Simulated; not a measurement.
# Relaxation around P on the O site in Ac₂O₃

P on the O site in Ac₂O₃, a crystal with space group P3̄m1: charge state −1, in a supercell of 40 atoms. The atoms were relaxed with r²SCAN.

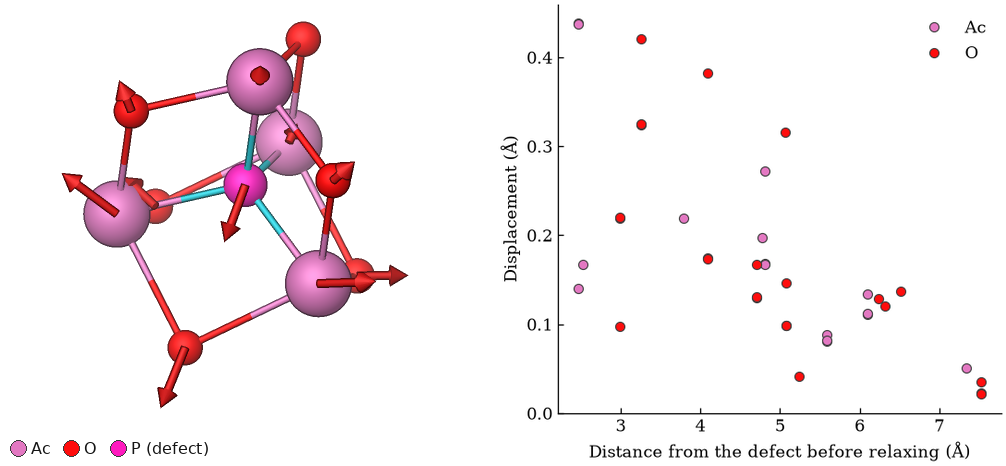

Left: the surroundings of the defect before relaxing, with arrows 3 times as long as the displacements. Right: how far each other atom moves.

The nearest neighbours of the P atom are four Ac. Their distance from it grows from 2.48 to 2.75 Å on average. P itself leaves the site's centre by 0.38 Å. The largest displacement of another atom is 0.44 Å; beyond 4.1 Å, half the shortest distance between a defect and its periodic image, no atom moves by more than 0.32 Å.

Run time: 6.6 min on 4 threads of Arm Neoverse V1, shared host (relaxation of atoms, r2SCAN, Ac16PO23, 40 atoms, charge -1, k-mesh 1×1×1, cutoff 500 eV).
